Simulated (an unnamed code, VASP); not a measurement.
## BiPd in two plane-wave programs

Aim: how closely do two programs agree when they are given the same cell, functional and k mesh? The cell is taken from a series of runs on this material, whose earlier steps may have relaxed or scaled it; both programs get it as it stands.

Main program and level: unnamed code; plane waves, with VASP 6.6.1 beside it; single point at PBEsol.

## (1) The starting structure

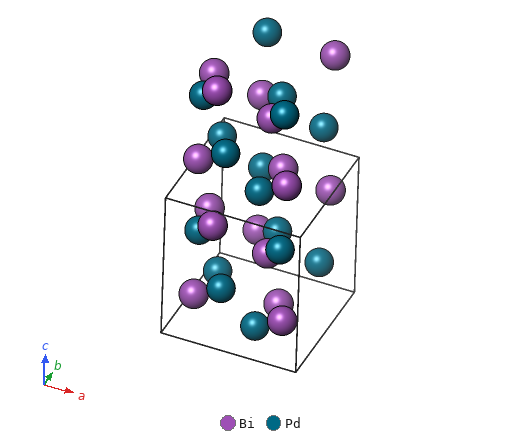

The cell as given, slightly off an axis (bismuth purple, palladium blue). 1×1×2 cells are drawn.

Structure file:

```xyz
16
Lattice="5.7343 0.0000 0.0000 0.0000 10.8522 0.0000 -1.1072 0.0000 5.6425" Properties=species:S:1:pos:R:3 pbc="T T T"
Bi    0.4811    3.1168    0.8543
Bi    4.1460    8.5429    4.7882
Bi    3.0053    3.1742    3.4034
Bi    1.6218    8.6004    2.2391
Bi   -0.0576    5.5242    3.7039
Bi    4.6847    0.0981    1.9386
Bi    3.6067    5.4796    0.5944
Bi    1.0204    0.0535    5.0481
Pd    0.7826    6.0693    0.9929
Pd    3.8445    0.6432    4.6497
Pd    2.7724    6.1480    3.3368
Pd    1.8547    0.7219    2.3058
Pd    4.4642    7.9802    1.8746
Pd    0.1629    2.5540    3.7680
Pd    1.3197    7.9254    5.1470
Pd    3.3074    2.4993    0.4956
```

## (2) VASP: single point, PBEsol

With cell and atoms fixed, the geometry can't cause a difference; cores, projectors, grids and the points listed under the comparison can.

Lines of VASP's logs that name or quote its potential files are left out.

Input file INCAR:

```
SYSTEM = BiPd
PREC = Accurate
ENCUT = 400
EDIFF = 1E-06
NELM = 100
ISMEAR = 0
SIGMA = 0.1
LREAL = .FALSE.
ALGO = Normal
GGA = PS
NBANDS = 124
LASPH = .TRUE.
LORBIT = 11
LWAVE = .FALSE.
LCHARG = .FALSE.
KPAR = 4
ISIF = 2
```

Input file POSCAR:

```
BiPd
1.0
    5.7343090000      0.0000000000      0.0000000000
    0.0000000000     10.8522410000      0.0000000000
   -1.1072120000      0.0000000000      5.6425470000
Bi Pd
8 8
Direct
    0.1131380000      0.2872020000      0.1514080000
    0.8868620000      0.7872020000      0.8485920000
    0.6405480000      0.2924960000      0.6031730000
    0.3594520000      0.7924960000      0.3968270000
    0.1166970000      0.5090370000      0.6564280000
    0.8833030000      0.0090370000      0.3435720000
    0.6493040000      0.5049290000      0.1053480000
    0.3506960000      0.0049290000      0.8946520000
    0.1704540000      0.5592690000      0.1759610000
    0.8295460000      0.0592690000      0.8240390000
    0.5976560000      0.5665190000      0.5913620000
    0.4023440000      0.0665190000      0.4086380000
    0.8426570000      0.7353460000      0.3322250000
    0.1573430000      0.2353460000      0.6677750000
    0.4062660000      0.7303040000      0.9121690000
    0.5937340000      0.2303040000      0.0878310000
```

Input file KPOINTS:

```
Automatic mesh
0
Gamma
4 2 4
0 0 0
```

Potentials, in the order of the species: Bi_d and Pd (PBE family, release 64).

Run with:

```console
mpirun -np 4 vasp_std
```

Numbers of over 12 decimals in the logs are rounded to 6 here.

The log of the run:

```text
[banner, memory and clock lines left out]
running    4 mpi-ranks, on    1 nodes
 distrk:  each k-point on    1 cores,    4 groups
 distr:  one band on    1 cores,    1 groups

 POSCAR found type information on POSCAR BiPd
 POSCAR found :  2 types and      16 ions
|                                                                             |
|               ----> ADVICE to this user running VASP <----                  |
|                                                                             |
|     You enforced a specific xc type in the INCAR file but a different       |
|     [... a line on the potential file left out ...]
|     I HOPE YOU KNOW WHAT YOU ARE DOING!                                     |
|                                                                             |

 LDA part: xc-table for (Slater+PW92), standard interpolation
 POSCAR, INCAR and KPOINTS ok, starting setup
 FFT: planning ... GRIDC
 FFT: planning ... GRID_SOFT
 FFT: planning ... GRID
 WAVECAR not read
 entering main loop
       N       E                     dE             d eps       ncg     rms          rms(c)
DAV:   1     0.231692335773E+04    0.23169E+04   -0.80536E+04  4960   0.167E+03
DAV:   2     0.245344952346E+03   -0.20716E+04   -0.20119E+04  4960   0.504E+02
DAV:   3    -0.649925697830E+02   -0.31034E+03   -0.29117E+03  5240   0.199E+02
DAV:   4    -0.872545605663E+02   -0.22262E+02   -0.21368E+02  5672   0.530E+01
DAV:   5    -0.882827247732E+02   -0.10282E+01   -0.10244E+01  5736   0.111E+01    0.119E+01
DAV:   6    -0.872963707367E+02    0.98635E+00   -0.27754E+00  5424   0.662E+00    0.594E+00
DAV:   7    -0.870948508007E+02    0.20152E+00   -0.82083E-01  6272   0.422E+00    0.287E+00
DAV:   8    -0.870286107328E+02    0.66240E-01   -0.40511E-01  6008   0.230E+00    0.759E-01
DAV:   9    -0.870244453684E+02    0.41654E-02   -0.39615E-02  6024   0.105E+00    0.269E-01
DAV:  10    -0.870238481883E+02    0.59718E-03   -0.47778E-03  5316   0.448E-01    0.133E-01
DAV:  11    -0.870236554007E+02    0.19279E-03   -0.93549E-04  5972   0.166E-01    0.448E-02
DAV:  12    -0.870236727532E+02   -0.17353E-04   -0.21925E-04  6028   0.561E-02    0.154E-02
DAV:  13    -0.870236669362E+02    0.58170E-05   -0.32201E-05  5364   0.321E-02    0.727E-03
DAV:  14    -0.870236653596E+02    0.15766E-05   -0.61438E-06  4500   0.135E-02    0.447E-03
DAV:  15    -0.870236637689E+02    0.15907E-05   -0.11078E-06  2708   0.687E-03    0.113E-03
DAV:  16    -0.870236635284E+02    0.24047E-06   -0.32165E-07  2696   0.346E-03
   1 F= -.87023664E+02 E0= -.86999458E+02  d E =-.484108E-01
```

OUTCAR, selected parts (step 2):

```text
ion  position               nearest neighbor table
   1  0.113  0.287  0.151-  14 2.90  16 2.92   9 2.97  14 2.98  16 2.99  12 3.12  10 3.34   7 3.53
                             6 3.55   3 3.59   5 3.73   3 3.74   8 3.77   5 3.77
   2  0.887  0.787  0.849-  13 2.90  15 2.92  10 2.97  13 2.98  15 2.99  11 3.12   9 3.34   8 3.53
                             5 3.55   4 3.59   6 3.73   4 3.74   7 3.77   6 3.77
   3  0.641  0.292  0.603-  12 2.92  16 2.93  14 2.93  10 2.94  14 2.98  11 2.98  16 3.00   5 3.57
                             1 3.59   7 3.68   7 3.69   1 3.74   6 3.80   5 3.87
   4  0.359  0.792  0.397-  11 2.92  15 2.93  13 2.93   9 2.94  13 2.98  12 2.98  15 3.00   6 3.57
                             2 3.59   8 3.68   8 3.69   2 3.74   5 3.80   6 3.87
   5  0.117  0.509  0.656-   9 2.89  11 2.92  14 2.98  11 2.99   9 2.99  15 3.12  13 3.29   2 3.55
                             3 3.57   7 3.60   1 3.73   7 3.74   1 3.77   4 3.80   3 3.87
   6  0.883  0.009  0.344-  10 2.89  12 2.92  13 2.98  12 2.99  10 2.99  16 3.12  14 3.29   1 3.55
                             4 3.57   8 3.60   2 3.73   8 3.74   2 3.77   3 3.80   4 3.87
   7  0.649  0.505  0.105-   9 2.91  15 2.93  13 2.94  11 2.94  11 2.99   9 3.00  16 3.00   1 3.53
                             5 3.60   3 3.68   3 3.69   5 3.74   2 3.77
   8  0.351  0.005  0.895-  10 2.91  16 2.93  14 2.94  12 2.94  12 2.99  10 3.00  15 3.00   2 3.53
                             6 3.60   4 3.68   4 3.69   6 3.74   1 3.77
   9  0.170  0.559  0.176-   5 2.89  15 2.89   7 2.91  13 2.94   4 2.94   1 2.97   5 2.99   7 3.00
                            11 3.08   2 3.34
  10  0.830  0.059  0.824-   6 2.89  16 2.89   8 2.91  14 2.94   3 2.94   2 2.97   6 2.99   8 3.00
                            12 3.08   1 3.34
  11  0.598  0.567  0.591-  13 2.89   5 2.92   4 2.92  15 2.92   7 2.94   3 2.98   7 2.99   5 2.99
                             9 3.08   2 3.12
  12  0.402  0.067  0.409-  14 2.89   6 2.92   3 2.92  16 2.92   8 2.94   4 2.98   8 2.99   6 2.99
                            10 3.08   1 3.12
  13  0.843  0.735  0.332-  11 2.89   2 2.90   4 2.93   7 2.94   9 2.94   6 2.98   4 2.98   2 2.98
                            15 3.13   5 3.29
  14  0.157  0.235  0.668-  12 2.89   1 2.90   3 2.93   8 2.94  10 2.94   5 2.98   3 2.98   1 2.98
                            16 3.13   6 3.29
  15  0.406  0.730  0.912-   9 2.89   2 2.92  11 2.92   7 2.93   4 2.93   2 2.99   8 3.00   4 3.00
                             5 3.12  13 3.13
  16  0.594  0.230  0.088-  10 2.89   1 2.92  12 2.92   8 2.93   3 2.93   1 2.99   7 3.00   3 3.00
                             6 3.12  14 3.13

  LATTYP: Found a simple monoclinic cell.
 ALAT       =     5.7343090000
 B/A-ratio  =     1.8925106757
 C/A-ratio  =     1.0027629505
 COS(beta)  =    -0.1925534981

 Subroutine GETGRP returns: Found  2 space group operations
 (whereof  1 operations were pure point group operations)

The static configuration has the point symmetry C_1 .
 The point group associated with its full space group is C_2 .

 Found     20 irreducible k-points:

   k-points           NKPTS =     20   k-points in BZ     NKDIM =     20   number of bands    NBANDS=    124

   dimension x,y,z NGX =    40 NGY =   72 NGZ =   40
   dimension x,y,z NGXF=    80 NGYF=  144 NGZF=   80

   ENCUT  =  400.0 eV  29.40 Ry    5.42 a.u.   9.35 17.70  9.38*2*pi/ulx,y,z

   NELECT =     200.0000    total number of electrons

 k-points in reciprocal lattice and weights: Automatic mesh
   0.00000000  0.00000000  0.00000000       0.031
   0.25000000  0.00000000  0.00000000       0.062
   0.50000000  0.00000000  0.00000000       0.031
   0.00000000  0.50000000  0.00000000       0.031
   0.25000000  0.50000000  0.00000000       0.062
   0.50000000  0.50000000  0.00000000       0.031
   0.00000000  0.00000000  0.25000000       0.062
   0.25000000  0.00000000  0.25000000       0.062
   0.50000000  0.00000000  0.25000000       0.062
[...]
0.25000000  0.50000000  0.50000000       0.062
   0.50000000  0.50000000  0.50000000       0.031

 average (electrostatic) potential at core
       1-101.7691       2-101.7691       3-101.7361       4-101.7361       5-101.7649
       6-101.7649       7-101.7371       8-101.7371       9 -71.3082      10 -71.3082
      11 -71.3453      12 -71.3453      13 -71.3106      14 -71.3106      15 -71.3350
      16 -71.3350

 E-fermi :   8.9426

 k-point     1 :       0.0000    0.0000    0.0000
  band No.  band energies     occupation
    ...
     96       7.4745      2.00000
     97       7.5274      2.00000
     98       7.6505      2.00000
     99       7.7068      2.00000
    100       8.2386      2.00000
    101       9.2492      0.00001
    102       9.3784      0.00000
    103       9.3911      0.00000
    104       9.7231      0.00000
    105       9.7835      0.00000
    ...

 k-point     2 :       0.2500    0.0000    0.0000
  band No.  band energies     occupation
    ...
     97       7.7846      2.00000
     98       8.0360      2.00000
     99       8.1537      2.00000
    100       8.3550      2.00000
    101       8.9059      1.39659
    102       9.0998      0.02619
    103       9.2264      0.00006
    104       9.4810      0.00000
    105      10.0125      0.00000
    106      10.1160      0.00000
    ...

 k-point     3 :       0.5000    0.0000    0.0000
  band No.  band energies     occupation
    ...
     98       7.9794      2.00000
     99       8.2375      2.00000
    100       8.3150      2.00000
    101       8.6546      1.99995
    102       8.7958      1.96210
    103       9.1248      0.00998
    104       9.3999      0.00000
    105       9.4157      0.00000
    106      10.0578      0.00000
    107      10.6598      0.00000
    ...

  Total      -11.3991482    -12.1212795    -11.4649423      0.0000000      0.0000000      0.3226553
  in kB      -52.0124458    -55.3074124    -52.3126534      0.0000000      0.0000000      1.4722234
  external PRESSURE =     -53.2108372 kB  Pullay stress =       0.0000000 kB

  energy-cutoff  :      400.00
  volume of cell :      351.14
      direct lattice vectors                 reciprocal lattice vectors
     5.734309000  0.000000000  0.000000000     0.174388928  0.000000000  0.034219567
     0.000000000 10.852241000  0.000000000     0.000000000  0.092146866  0.000000000
    -1.107212000  0.000000000  5.642547000     0.000000000  0.000000000  0.177224931

 POSITION                                       TOTAL-FORCE (eV/Angst)
 -----------------------------------------------------------------------------------
      0.48113      3.11679      0.85433         0.060396     -0.010804      0.019073
      4.14597      8.54291      4.78822        -0.060396     -0.010804     -0.019073
      3.00526      3.17424      3.40343        -0.026517     -0.068682     -0.016270
      1.62184      8.60036      2.23911         0.026517     -0.068682      0.016270
     -0.05763      5.52419      3.70393         0.045304     -0.000761     -0.000546
      4.68473      0.09807      1.93862        -0.045304     -0.000761      0.000546
      3.60667      5.47961      0.59443        -0.047557      0.066249     -0.018819
      1.02043      0.05349      5.04812         0.047557      0.066249      0.018819
      0.78261      6.06932      0.99287         0.030192      0.122716      0.033927
      3.84449      0.64320      4.64968        -0.030192      0.122716     -0.033927
      2.77238      6.14800      3.33679        -0.061987      0.107621     -0.054425
      1.85472      0.72188      2.30576         0.061987      0.107621      0.054425
      4.46421      7.98015      1.87460        -0.070125     -0.105133     -0.051653
      0.16288      2.55403      3.76795         0.070125     -0.105133      0.051653
      1.31969      7.92544      5.14696         0.044773     -0.111207      0.028950
      3.30741      2.49931      0.49559        -0.044773     -0.111207     -0.028950
 -----------------------------------------------------------------------------------
    total drift:                               -0.000001     -0.002435      0.000000

  FREE ENERGIE OF THE ION-ELECTRON SYSTEM (eV)
  ---------------------------------------------------
  free  energy   TOTEN  =       -87.0236635284 eV

  energy  without entropy=      -86.9752526925  energy(sigma->0) =      -86.99945811

 total charge
# of ion       s       p       d       tot
------------------------------------------
    1        1.529   1.257   9.943  12.729
    2        1.529   1.257   9.943  12.729
    3        1.519   1.281   9.948  12.748
    4        1.519   1.281   9.948  12.748
    5        1.529   1.256   9.942  12.727
    6        1.529   1.256   9.942  12.727
    7        1.519   1.282   9.948  12.749
    8        1.519   1.282   9.948  12.749
    9        0.411   0.356   8.608   9.376
   10        0.411   0.356   8.608   9.376
   11        0.413   0.364   8.607   9.384
   12        0.413   0.364   8.607   9.384
   13        0.411   0.355   8.608   9.375
   14        0.411   0.355   8.608   9.375
   15        0.412   0.359   8.609   9.380
   16        0.412   0.359   8.609   9.380
--------------------------------------------------
tot         15.487  13.023 148.428 176.937

[... 3 further parts left out ...]
```

The k-mesh is coarse for a metal.

The run ends at a pressure of -5.32 GPa, with forces up to 0.14 eV/Å.

[end of part 1 of 2]

[Lines on the potential files, build, host, timing and source positions are cut from VASP's logs without a mark.]

[Logs are printed without paths, hosts, clocks, repeated set-up lines and the standing remarks that a program may print on its own settings, such as how far it seeks lower states.]

[Hosts, paths, dates, database ids (printed as entryN), source tags and the programs' standing remarks are cut or masked in the printed files.]
